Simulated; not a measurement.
# Magnetic order in a calculation of GdInPt

GdInPt (space group P6̄2m, No. 189). Collinear spins, PBE+U. Red arrows stand for moments up, blue ones for moments down; the arrows' direction in space is only a way to draw them. Other atoms are drawn small. Thin lines mark a cell that repeats in the calculation.

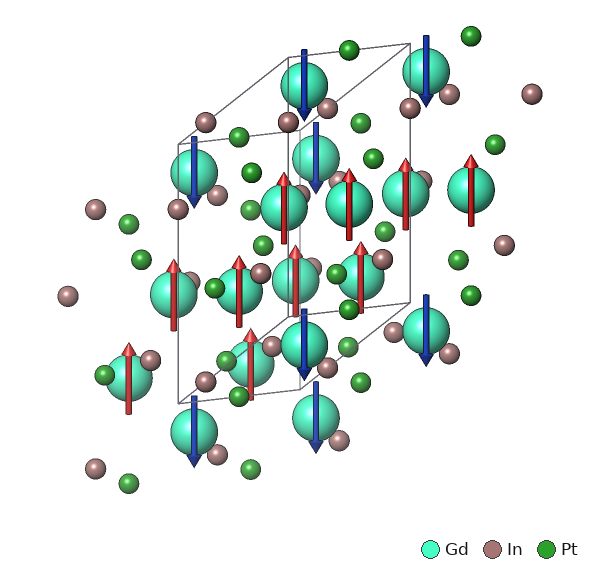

The Gd atoms carry 7.12 to 7.17 μB each, as the program attributes them to the atoms. The moments don't cancel: 7.58 μB remain in this cell. Whether this order is the lowest in energy takes runs of other orders to tell.

The run (SCF, PBE+U, spin-polarised, GdInPt, 9 atoms, k-mesh 8×8×8, cutoff 420 eV) took 3.1 min on 8 threads of Arm Neoverse V1, shared host.
